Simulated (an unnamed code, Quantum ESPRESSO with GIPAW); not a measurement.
**MgSe: NMR parameters from first principles**

Aim: the magnetic shielding of every site in MgSe.

Calculated with Quantum ESPRESSO with GIPAW 8.0dev (patched build); DFT, PBE, plane-wave PAW (pslibrary 1.0.0 recipes), scalar-relativistic, GIPAW; a patched development version of the program.

### Step 1. The structure

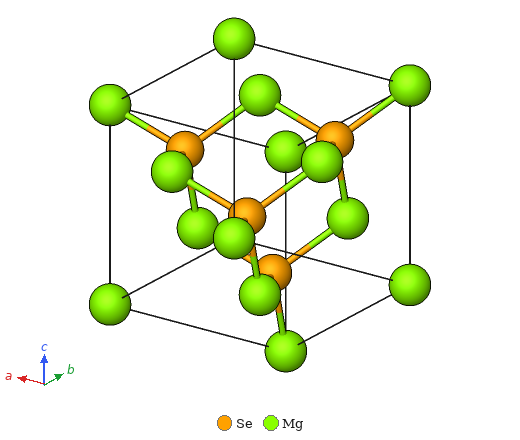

The cell as given, from a free direction (selenium orange, magnesium green). This picture shows the conventional cell, with its axes. Bonds to atoms that aren't drawn are left out. Some periodic images of atoms are drawn too.

The cell is a computed entry of the Materials Project; it need not be the form that is stable at ambient conditions.

A relaxation of the atoms beforehand (unnamed code) moved none by more than 0.003 Å.

### Step 2. Ground state

First the ground state. The response equations take the occupied wavefunctions as exact, so conv_thr is set much tighter than for an energy. No empty states are asked for: the response is solved without them. The mesh has a spacing of 0.27 Å⁻¹ at most. The PAW files were made with ld1.x from the pslibrary 1.0.0 recipes, with GIPAW reconstruction switched on.

Input file scf.in:

```
&control
  calculation = 'scf'
  prefix = 'x'
  outdir = './tmp/'
  pseudo_dir = './'
/
&system
  ibrav = 0
  nat = 2
  ntyp = 2
  ecutwfc = 65
  ecutrho = 390
  nbnd = 8
/
&electrons
  conv_thr = 1.0d-10
  mixing_beta = 0.7
  electron_maxstep = 100
/
ATOMIC_SPECIES
  Se 78.971 Se.pbe-n-kjpaw_psl.1.0.0-gipaw.UPF
  Mg 24.305 Mg.pbe-spnl-kjpaw_psl.1.0.0-gipaw.UPF
CELL_PARAMETERS angstrom
  0.00000000 2.96892769 2.96892769
  2.96892769 0.00000000 2.96892769
  2.96892769 2.96892769 0.00000000
ATOMIC_POSITIONS crystal
  Se 0.75000000 0.75000000 0.75000000
  Mg 0.00000000 0.00000000 0.00000000
K_POINTS automatic
  7 7 7 0 0 0
```

The run is started by

```bash
$ mpirun -np 2 pw.x -nk 2 -in scf.in > scf.out
```

The log of the run:

```text
using ibrav=0 with symmetry is DISCOURAGED, use correct ibrav instead

     bravais-lattice index     =            0
     lattice parameter (alat)  =       7.9344  a.u.
     unit-cell volume          =     353.2039 (a.u.)^3
     number of atoms/cell      =            2
     number of atomic types    =            2
     number of electrons       =        16.00
     number of Kohn-Sham states=            8
     kinetic-energy cutoff     =      65.0000  Ry
     charge density cutoff     =     390.0000  Ry
     scf convergence threshold =      1.0E-10
     mixing beta               =       0.7000
     number of iterations used =            8  plain     mixing
     Exchange-correlation= SLA-PW-PBX-PBC
                           (   1   4   3   4   0   0   0)
[...]
Se                6.00    78.97100     Se( 1.00)
     Mg               10.00    24.30500     Mg( 1.00)

     24 Sym. Ops. (no inversion) found
[...]
number of k points=    20
[...]
Dense  grid:    45863 G-vectors     FFT dimensions: (  50,  50,  50)

     Smooth grid:    25101 G-vectors     FFT dimensions: (  45,  45,  45)

     Check: negative core charge=   -0.000010

     Initial potential from superposition of free atoms

     starting charge      15.9990, renormalised to      16.0000
     Starting wfcs are    9 randomized atomic wfcs

     Self-consistent Calculation

     iteration #  1     ecut=    65.00 Ry     beta= 0.70
     Davidson diagonalization with overlap
     ethr =  1.00E-02,  avg # of iterations =  2.0

     Threshold (ethr) on eigenvalues was too large:
     Diagonalizing with lowered threshold

     Davidson diagonalization with overlap
     ethr =  6.64E-04,  avg # of iterations =  1.7

     total energy              =    -330.86664473 Ry
     estimated scf accuracy    <       0.10001069 Ry

     iteration #  2     ecut=    65.00 Ry     beta= 0.70
     Davidson diagonalization with overlap
     ethr =  6.25E-04,  avg # of iterations =  3.8

     total energy              =    -330.89709594 Ry
     estimated scf accuracy    <       0.02072682 Ry

     iteration #  3     ecut=    65.00 Ry     beta= 0.70
[...]
total energy              =    -330.90065612 Ry
     estimated scf accuracy    <       0.00043517 Ry

[...]
total energy              =    -330.90091152 Ry
[...]
iteration # 11     ecut=    65.00 Ry     beta= 0.70
     Davidson diagonalization with overlap
     ethr =  4.22E-12,  avg # of iterations =  1.1

     total energy              =    -330.90091152 Ry
     estimated scf accuracy    <          3.0E-10 Ry

     iteration # 12     ecut=    65.00 Ry     beta= 0.70
     Davidson diagonalization with overlap
     ethr =  1.87E-12,  avg # of iterations =  2.0

     End of self-consistent calculation
     [one-electron energies left out]

!    total energy              =    -330.90091152 Ry
     total all-electron energy =     -5261.032976 Ry
     estimated scf accuracy    <          1.1E-11 Ry

     The total energy is the sum of the following terms:
     one-electron contribution =    -118.16498091 Ry
     hartree contribution      =      59.91405232 Ry
     xc contribution           =     -24.09927373 Ry
     ewald contribution        =     -64.14567883 Ry
     one-center paw contrib.   =    -184.40503037 Ry

     convergence has been achieved in  12 iterations
[...]
JOB DONE.
```

The job ended after 8.8 s (2 MPI ranks of Arm Neoverse V2, shared host; peak memory 0.16 GiB; 18 s of CPU time).

It converged in 12 cycles to an estimated accuracy of 1e-11 Ry, on 20 irreducible k-points.

### Step 3. Magnetic response

A uniform field breaks periodicity, so gipaw.x applies it as a wave of small q and takes the limit. It solves for the first-order states, builds the induced current and gets the field at each nucleus by Biot–Savart; the PAW spheres add what the smooth waves miss near the nuclei. pawproj makes the reconstruction use the PAW data sets' own projectors.

Input file nmr.in:

```
&inputgipaw
  job = 'nmr'
  prefix = 'x'
  tmp_dir = './tmp/'
  restart_mode = 'from_scratch'
  verbosity = 'low'
  q_gipaw = 0.01
  spline_ps = .true.
  conv_threshold = 1.0d-14
  use_nmr_macroscopic_shape = .true.
  pawproj(1) = .true.
  pawproj(2) = .true.
/
```

The run is started by

```bash
$ mpirun -np 2 gipaw.x -nk 2 -in nmr.in > nmr.out
```

The log of the run:

```text
[banner, memory and clock lines left out]
[a note of our patched build left out]

     Parallelizing q-star over 1 images

     IMPORTANT: XC functional enforced from input :
     Exchange-correlation= PBE
                           (   1   4   3   4   0   0   0)
     Any further DFT definition will be discarded
     Please, verify this is what you really want

     Check: negative core charge=   -0.000010
[...]
projs nearly linearly dependent: l=0  n1,n2= 1, 2  s=  0.99221778
[...]
alpha_pv=    148.7137 eV

     spline_ps is .false., expect some extrapolation errors

     q-space interpolation up to    78.00 Rydberg

     GIPAW job: nmr
     NMR macroscopic correction: yes
             0.6667          0.0000          0.0000
             0.0000          0.6667          0.0000
             0.0000          0.0000          0.6667
[...]
Computing the magnetic susceptibility     isolve=0    ethr=  0.1000E-13
     Starting from scratch
     k-point #    1 of    10      pool #  1    cpu time:       0.9
[...]
cdiaghg: 3 of 27 basis vectors are nearly dependent and left out; further cases are not reported
     cdiaghg: 2 of 28 basis vectors are nearly dependent and left out; further cases are not reported
     cdiaghg: 2 of 28 basis vectors are nearly dependent and left out; further cases are not reported
[...]
End of magnetic susceptibility calculation

     f-sum rule (1st term):
           -13.1637          0.0000          0.0000
            -0.0000        -13.1637          0.0000
             0.0000          0.0000        -13.1637

     f-sum rule (2nd term):
            -0.2094         -0.0000         -0.0000
            -0.0000         -0.2094          0.0000
            -0.0000          0.0000         -0.2094

     f-sum rule (should be   -13.3618):
           -13.3731          0.0000          0.0000
            -0.0000        -13.3731          0.0000
             0.0000          0.0000        -13.3731

[... susceptibilities left out ...]
     Contributions to the NMR chemical shifts: -------------------------------

     Macroscopic shape contribution in ppm:                   10.98
            10.9815          0.0000          0.0000
             0.0000         10.9815         -0.0000
             0.0000         -0.0000         10.9815

     Core contribution in ppm:

     Atom  1  Se  pos: (  1.060660  1.060660  1.060660)  core sigma:        2991.47
     Atom  2  Mg  pos: (  0.000000  0.000000  0.000000)  core sigma:         412.82

     Bare contribution in ppm:

     Atom  1  Se  pos: (  1.060660  1.060660  1.060660)  bare sigma:          46.76
[...]
Atom  2  Mg  pos: (  0.000000  0.000000  0.000000)  bare sigma:          91.70
[...]
Diamagnetic contribution in ppm:

     Atom  1  Se  pos: (  1.060660  1.060660  1.060660)  dia sigma:         -12.38
[...]
Atom  2  Mg  pos: (  0.000000  0.000000  0.000000)  dia sigma:         167.77
[...]
Paramagnetic contribution in ppm:

     Atom  1  Se  pos: (  1.060660  1.060660  1.060660)  para sigma:       -1351.52
[...]
Atom  2  Mg  pos: (  0.000000  0.000000  0.000000)  para sigma:         162.21
[...]
Paramagnetic US occ-occ contribution in ppm:

     Atom  1  Se  pos: (  1.060660  1.060660  1.060660)  para_oo sigma:          -7.18
[...]
Atom  2  Mg  pos: (  0.000000  0.000000  0.000000)  para_oo sigma:          -0.53
[...]
Paramagnetic US L_R Q_R contribution in ppm:

     Atom  1  Se  pos: (  1.060660  1.060660  1.060660)  para_lq sigma:         416.60
[...]
Atom  2  Mg  pos: (  0.000000  0.000000  0.000000)  para_lq sigma:        -356.87
[...]
Total NMR chemical shifts in ppm: ---------------------------------------
     (adopting the Simpson convention for anisotropy and asymmetry)-----------

     Atom  1  Se  pos: (  1.060660  1.060660  1.060660)  Total sigma:        2094.73
          2094.7326          0.0000          0.0000
             0.0000       2094.7326          0.0000
             0.0000          0.0000       2094.7326

     Se      1    anisotropy:      0.00    eta:    0.0000
[...]
Atom  2  Mg  pos: (  0.000000  0.000000  0.000000)  Total sigma:         488.08
           488.0751         -0.0000         -0.0000
             0.0000        488.0751         -0.0000
            -0.0000         -0.0000        488.0751

     Mg      2    anisotropy:      0.00    eta:    0.0000
[...]
```

Wall time 2 min (2 MPI ranks); peak memory 0.17 GiB; 4 min of CPU time.

The f-sum rule is met to 0.011 of 13.4 (0.08 %). Converged shieldings require that this miss be small, but a small miss does not prove them.

From the symmetric part of each tensor, with principal values σ11 ≤ σ22 ≤ σ33: σ_iso is their mean, the span is σ33 − σ11 and the skew 3(σ_iso − σ22)/span. (gipaw.x prints an anisotropy in another convention.)

```csv
site,atom no.,atoms in cell,σ_iso (ppm),span (ppm),skew
Se,1,1,2083.7,0.0,-
Mg,2,1,477.1,0.0,-
```

The printed totals hold a macroscopic shape term of 11.0 ppm, which is taken off the shieldings here and below (some reference lines add a sphere's term back, as they say). It is the term of a spherical sample, from the valence susceptibility, a rough estimate, since the susceptibility converges slowly and lacks part of the PAW terms. Differences within the crystal don't depend on it, but shieldings of different compounds can't be compared to better than a few ppm without it.

Se and Mg sit on cubic site symmetry, where the tensor must be isotropic.

How the isotropic values are made up (ppm). The core part is that of the free atom's core; bare is the current of the smooth valence states; the last two are what the PAW spheres add to the diamagnetic and the paramagnetic current:

```csv
site,core,bare,"reconstruction, dia","reconstruction, para"
Se,2991.5,46.8,-12.4,-942.1
Mg,412.8,91.7,167.8,-195.2
```

The quadrupolar nuclei (25Mg) sit on sites where the field gradient vanishes by symmetry, so they have no quadrupolar coupling.

### Step 4. Sites, surroundings and shifts

Covalently bonded atoms count as neighbours within 1.18 times the sum of their radii. Otherwise a cation's neighbours lie within 1.2 times its shortest bond (1.3 for large cations, each anion's radius taken off where they differ), and an anion's are the cations that count it.

```csv
site,atom no.,atoms in cell,surroundings,bonds (Å),σ_iso (ppm)
Se,1,1,bound to Mg4,2.571,2083.7
Mg,2,1,MgSe4,2.571,477.1
```

### Step 5. Other settings and structures

Each row names what was changed: another functional shows how far the paramagnetic term hangs on the exchange-correlation form; another mesh tests the sampling of the zone; another file of one element tests how much hangs on the way the file is built; another cutoff tests the basis.

Changes of σ_iso (ppm) against the run above (PBE, cutoffs 65 and 390 Ry, mesh 7×7×7, 4.3 min). Times are CPU times of pw.x and gipaw.x together, on 2 MPI ranks of Arm Neoverse V2, shared host; on a shared host they are rough. A run is marked as doubtful where the f-sum miss passes 0.015 electrons, or that much for each three atoms in larger cells (with Tl, Pb, Hg, Bi or Sn a third of that, or a mesh spacing over 0.26 Å⁻¹), or where the susceptibility is unphysically large.

```csv
run,CPU time,f-sum miss,Se,Mg
revPBE,4.2 min,0.0095,+54.9,+7.0
mesh 5×5×5 (marked),2.1 min,0.10,-182.2,-7.7
"file Mg.pbe-spn-kjpaw, cutoffs 110 and 660 Ry",12 min,0.011,-0.2,-5.9
cutoffs 50 and 390 Ry (coarse on purpose),2.1 min,0.0058,-1.5,+1.1
```

The largest move is -182.2 ppm, on Se, from mesh 5×5×5.

### Step 6. Summary of results

* 77Se shielding without shape term: 2083.7 ppm
* 25Mg shielding without shape term: 477.1 ppm

What this shows: 77Se has one site (bound to Mg4), with isotropic shielding 2083.7 ppm (shape term left out). A shift needs a reference, δ = σ_ref − σ, fixed on measured compounds; for 77Se of this kind at this level too few were at hand, or they scattered too widely about a line, so none is given. A finer mesh and a higher cutoff were not carried through on these files. The cheaper run with cutoffs 50 and 390 Ry takes about 50 % of the time and is off by 1.5 ppm on Se. The largest change with the functional is 54.9 ppm in absolute shielding; part of that drops out once each functional has its own reference line. This build of gipaw.x prints that it is not audited and that its numbers are no references by themselves. It also reports spline_ps as false although the input sets it; why was not traced.

[Banner, clock, file and message-heading lines were taken out of the pw.x and gipaw.x logs.]

[Logs are printed without paths, hosts, clocks, repeated set-up lines and the standing remarks that a program may print on its own settings, such as how far it seeks lower states.]

[Hosts, paths, dates, database ids (printed as entryN), source tags and the programs' standing remarks are cut or masked in the printed files.]

[Where no reference line passes its bar on scatter, no shift is given, so a measured shift of this compound may stand uncompared.]
